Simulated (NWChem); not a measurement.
# CuH₂ (charge −1): property calculation (part 1 of 3)

- system: CuH₂, charge −1, SMILES [H][Cu-][H]
- method: B3P86/SBKJC-VDZ, RKS, core potentials sbkjc ecp, COSMO-KS solvent thf (NWChem 7.3.0)

The geometry comes from this level: GFN2-xTB.

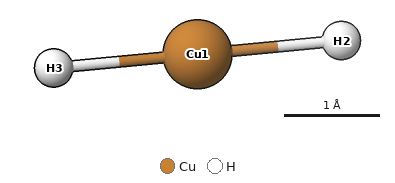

**Figure 1.** The structure as given in the input (ball-and-stick view, seen at a tilt; atoms are numbered from 1 in the order of the input). Sticks mark near contacts.

Input:
```
start cuh2
memory total 2200 mb
charge -1

geometry noautosym nocenter noautoz
  Cu       0.000160       0.000090       0.000010
  H       -0.017570      -0.021680       1.552660
  H        0.017410       0.021590      -1.552670
end

basis cartesian
  * library "sbkjc vdz ecp"
end

ecp
  Cu library "sbkjc ecp"
end

cosmo
  solvent thf
  do_cosmo_ks true
end

dft
  xc b3p86
  grid fine
  maxiter 200
  print medium
end

property
  electrondensity
  esp
  octupole
  efieldgrad
end

task dft property
```

Run on 1 thread of Intel Xeon (Granite Rapids), 64 GiB of memory available, shared host.

Launch command:
```bash
nwchem cuh2.nw > cuh2.out
```

Output:
```
Northwest Computational Chemistry Package (NWChem) 7.3.0
             --------------------------------------------------------

           Job information
           ---------------

    nwchem branch   = 7.3.0
    use scalapack   = T
    input           = cuh2.nw
    prefix          = cuh2.
    data base       = ./cuh2.db
    status          = startup
    nproc           =        1

           Memory information
           ------------------

    heap     =     72089594 doubles =      550.0 Mbytes
    stack    =     72089599 doubles =      550.0 Mbytes
    global   =    144179200 doubles =     1100.0 Mbytes (distinct from heap & stack)
    total    =    288358393 doubles =     2200.0 Mbytes
    verify   = yes
    hardfail = no

           Directory information
           ---------------------

  0 permanent = .
  0 scratch   = .

                                NWChem Input Module
                                -------------------

 Scaling coordinates for geometry "geometry" by  1.889725989
 (inverse scale =  0.529177249)

                             Geometry "geometry" -> ""
                             -------------------------

 Output coordinates in angstroms (scale by  1.889725989 to convert to a.u.)

  No.       Tag          Charge          X              Y              Z
 ---- ---------------- ---------- -------------- -------------- --------------
    1 Cu                  29.0000     0.00016000     0.00009000     0.00001000
    2 H                    1.0000    -0.01757000    -0.02168000     1.55266000
    3 H                    1.0000     0.01741000     0.02159000    -1.55267000

      Atomic Mass
      -----------

      Cu                62.929800
      H                  1.007825

 Effective nuclear repulsion energy (a.u.)      19.9346932241

            Nuclear Dipole moment (a.u.)
            ----------------------------
        X                 Y               Z
 ---------------- ---------------- ----------------
     0.0084659724     0.0047621095     0.0005291233

            XYZ format geometry
            -------------------
     3
 geometry
 Cu                    0.00016000     0.00009000     0.00001000
 H                    -0.01757000    -0.02168000     1.55266000
 H                     0.01741000     0.02159000    -1.55267000

 ==============================================================================
                                internuclear distances
 ------------------------------------------------------------------------------
       center one      |      center two      | atomic units |  angstroms
 ------------------------------------------------------------------------------
    2 H                |   1 Cu               |     2.93456  |     1.55290
    3 H                |   1 Cu               |     2.93460  |     1.55292
 ------------------------------------------------------------------------------
                         number of included internuclear distances:          2
 ==============================================================================

 ==============================================================================
                                 internuclear angles
 ------------------------------------------------------------------------------
        center 1       |       center 2       |       center 3       |  degrees
 ------------------------------------------------------------------------------
    2 H                |   1 Cu               |   3 H                |   179.98
 ------------------------------------------------------------------------------
                            number of included internuclear angles:          1
 ==============================================================================

 Summary of "ao basis" -> "" (cartesian)
 ------------------------------------------------------------------------------
       Tag                 Description            Shells   Functions and Types
 ---------------- ------------------------------  ------  ---------------------
 *                       sbkjc vdz ecp                on all atoms

                 ECP       "ecp basis" -> "" (cartesian)
                -----
  [basis functions not shown]

                              NWChem Property Module
                              ----------------------

  itol2e modified to match energy
  convergence criterion.

                                 NWChem DFT Module
                                 -----------------

                      Basis "ao basis" -> "ao basis" (cartesian)
                      -----
  [basis functions not shown]

 Summary of "ao basis" -> "ao basis" (cartesian)
 ------------------------------------------------------------------------------
       Tag                 Description            Shells   Functions and Types
 ---------------- ------------------------------  ------  ---------------------
 Cu                      sbkjc vdz ecp              11       34   4s4p3d
 H                       sbkjc vdz ecp               2        2   2s

 Summary of "ao basis" -> "ao basis" (cartesian)
 ------------------------------------------------------------------------------
       Tag                 Description            Shells   Functions and Types
 ---------------- ------------------------------  ------  ---------------------
 Cu                      sbkjc vdz ecp              11       34   4s4p3d
 H                       sbkjc vdz ecp               2        2   2s

 in cosmo_initialize ...
 calling solv_data for solv:thf

 solvent parameters
 solvname_short: thf
 solvname_long:  tetrahydrofuran
 dielec:        7.4257

          ---------------
          -cosmo- solvent
          ---------------
 Cosmo: Klamt-Schuurmann, doi: 10.1039/P29930000799
 SES surface, doi: 10.1002/jcc.540151009, ??
 dielectric constant -eps-     =   7.43
 screen = (eps-1)/(eps+1/2)    =   0.81074
 surface charge correction     = scale

  solvent excluded surface
 --------------------------

 ---------- ATOMIC COORDINATES (A.U.) ------------ VDWR(ANG.) --
     1    0.00030236    0.00017008    0.00001890     2.223
     2   -0.03320249   -0.04096926    2.93410195     1.300
     3    0.03290013    0.04079918   -2.93412085     1.300
 number of -cosmo- surface points =      414
 molecular surface =     71.723 angstrom**2
 molecular volume  =     53.171 angstrom**3
 G(cav/disp)       =      1.219 kcal/mol
 -lineq- algorithm             =   0
 solvent radius (ang.)         =   0.500
 atomic radii =
 --------------
    1 19.000  2.223
    2  1.000  1.300
    3  1.000  1.300
 ...... end of -cosmo- initialization ......

  Caching 1-el integrals
  itol2e modified to match energy
  convergence criterion.

            General Information
            -------------------
          SCF calculation type: DFT
          Wavefunction type:  closed shell.
          No. of atoms     :     3
          No. of electrons :    22
           Alpha electrons :    11
            Beta electrons :    11
          Charge           :    -1
          Spin multiplicity:     1
          Use of symmetry is: off; symmetry adaption is: off
          Maximum number of iterations: 200
          AO basis - number of functions:    38
                     number of shells:    15
          Convergence on energy requested:  1.00D-07
          Convergence on density requested:  1.00D-05
          Convergence on gradient requested:  5.00D-04

              XC Information
              --------------
                        B3P86 Method XC Functional
                     Hartree-Fock (Exact) Exchange  0.200
                        Slater Exchange Functional  0.800 local
                    Becke 1988 Exchange Functional  0.720 non-local
                Perdew 1986 Correlation Functional  0.810 non-local
                  VWN I RPA Correlation Functional  1.000 local

             Grid Information
             ----------------
          Grid used for XC integration:  fine
          Radial quadrature: Mura-Knowles
          Angular quadrature: Lebedev.
          Tag              B.-S. Rad. Rad. Pts. Rad. Cut. Ang. Pts.
          ---              ---------- --------- --------- ---------
          Cu                  1.35      140           8.0       974
          H                   0.35       60           8.0       590
          Grid pruning is: on
          Number of quadrature shells:   260
          Spatial weights used:  Erf1

          Convergence Information
          -----------------------
          Convergence aids based upon iterative change in
          total energy or number of iterations.
          Levelshifting, if invoked, occurs when the
          HOMO/LUMO gap drops below (HL_TOL):  1.00D-02
          DIIS, if invoked, will attempt to extrapolate
          using up to (NFOCK): 10 stored Fock matrices.

                    Damping( 0%)  Levelshifting(0.5)       DIIS
                  --------------- ------------------- ---------------
          dE  on:    start            ASAP                start
          dE off:    2 iters        200 iters           200 iters

      Screening Tolerance Information
      -------------------------------
          Density screening/tol_rho:  1.00D-11
          AO Gaussian exp screening on grid/accAOfunc:  16
          CD Gaussian exp screening on grid/accCDfunc:  20
          XC Gaussian exp screening on grid/accXCfunc:  20
          Schwarz screening/accCoul:  1.00D-08

      Superposition of Atomic Density Guess
      -------------------------------------

 Sum of atomic energies:        -218.14924371

 Renormalizing density from      21.00 to     22

      Non-variational initial energy
      ------------------------------

 Total energy =    -197.407962
 1-e energy   =    -396.081095
 2-e energy   =     185.553720
 HOMO         =       0.177237
 LUMO         =       0.258947

   Time after variat. SCF:      0.2
   Time prior to 1st pass:      0.2

 Grid_pts file          = ./cuh2.gridpts.0
 Record size in doubles =  12289        No. of grid_pts per rec  =   3070
 Max. records in memory =     92        Max. recs in file   = *********

 Grid integrated density:      21.999995980245
 Requested integration accuracy:   0.10E-06

           Memory utilization after 1st SCF pass:
           Heap Space remaining (MW):       37.40            37395842
          Stack Space remaining (MW):       72.09            72089252

   convergence    iter        energy       DeltaE   RMS-Dens  Diis-err    time
 ---------------- ----- ----------------- --------- --------- ---------  ------
     COSMO gas phase
 d= 0,ls=0.0,diis     1   -197.4685582692 -2.11D+02  1.46D-01  1.75D+01     0.7
 Grid integrated density:      21.999997544657
 Requested integration accuracy:   0.10E-06
 d= 0,ls=0.0,diis     2   -195.5883312840  1.88D+00  1.01D-01  5.66D+01     1.0
 Grid integrated density:      21.999996234696
 Requested integration accuracy:   0.10E-06
 d= 0,ls=0.0,diis     3   -198.1623979877 -2.57D+00  8.12D-03  1.24D-02     1.2
 Grid integrated density:      21.999996125564
 Requested integration accuracy:   0.10E-06
 d= 0,ls=0.0,diis     4   -198.1609646568  1.43D-03  4.39D-03  6.60D-02     1.5
 d= 0,ls=0.0,diis     5   -198.1645321312 -3.57D-03  1.42D-04  1.34D-04     1.7
  Resetting Diis
 d= 0,ls=0.0,diis     6   -198.1645372020 -5.07D-06  4.97D-05  1.39D-05     1.9
 d= 0,ls=0.0,diis     7   -198.1645378883 -6.86D-07  3.68D-05  4.18D-07     2.2
 d= 0,ls=0.0,diis     8   -198.1645377051  1.83D-07  2.61D-05  4.62D-06     2.5
 d= 0,ls=0.0,diis     9   -198.1645379112 -2.06D-07  1.77D-06  2.41D-09     2.8
 d= 0,ls=0.0,diis    10   -198.1645379115 -3.04D-10  5.85D-07  5.55D-10     3.1

           Memory utilization after 1st SCF pass:
           Heap Space remaining (MW):       37.39            37394154
          Stack Space remaining (MW):       72.09            72089252

   convergence    iter        energy       DeltaE   RMS-Dens  Diis-err    time
 ---------------- ----- ----------------- --------- --------- ---------  ------
     COSMO solvation phase
 d= 0,ls=0.0,diis     1   -198.2533669517 -8.88D-02  6.55D-03  2.94D-03     3.5
 d= 0,ls=0.0,diis     2   -198.2535763761 -2.09D-04  1.61D-03  2.13D-03     3.8
 d= 0,ls=0.0,diis     3   -198.2536865306 -1.10D-04  7.62D-04  4.89D-03     4.2
 d= 0,ls=0.0,diis     4   -198.2538805490 -1.94D-04  2.32D-04  1.78D-05     4.7
 d= 0,ls=0.0,diis     5   -198.2538459349  3.46D-05  2.62D-05  2.15D-06     5.0
 d= 0,ls=0.0,diis     6   -198.2538462197 -2.85D-07  4.04D-06  6.23D-09     5.4
 d= 0,ls=0.0,diis     7   -198.2538460885  1.31D-07  6.95D-07  1.31D-09     5.8
 d= 0,ls=0.0,diis     8   -198.2538461392 -5.07D-08  5.06D-08  1.32D-12     6.1

         Total DFT energy =     -198.253846139213
      One electron energy =     -390.621851102577
           Coulomb energy =      195.540744954104
    Exchange-Corr. energy =      -20.285060862201
 Nuclear repulsion energy =       13.119413490263
```

Run time: the NWChem run behind this (3 atoms in its input) took 6.9 s (wall time) on one thread of Intel Xeon 6975P-C (Granite Rapids). The machine was shared with other jobs.
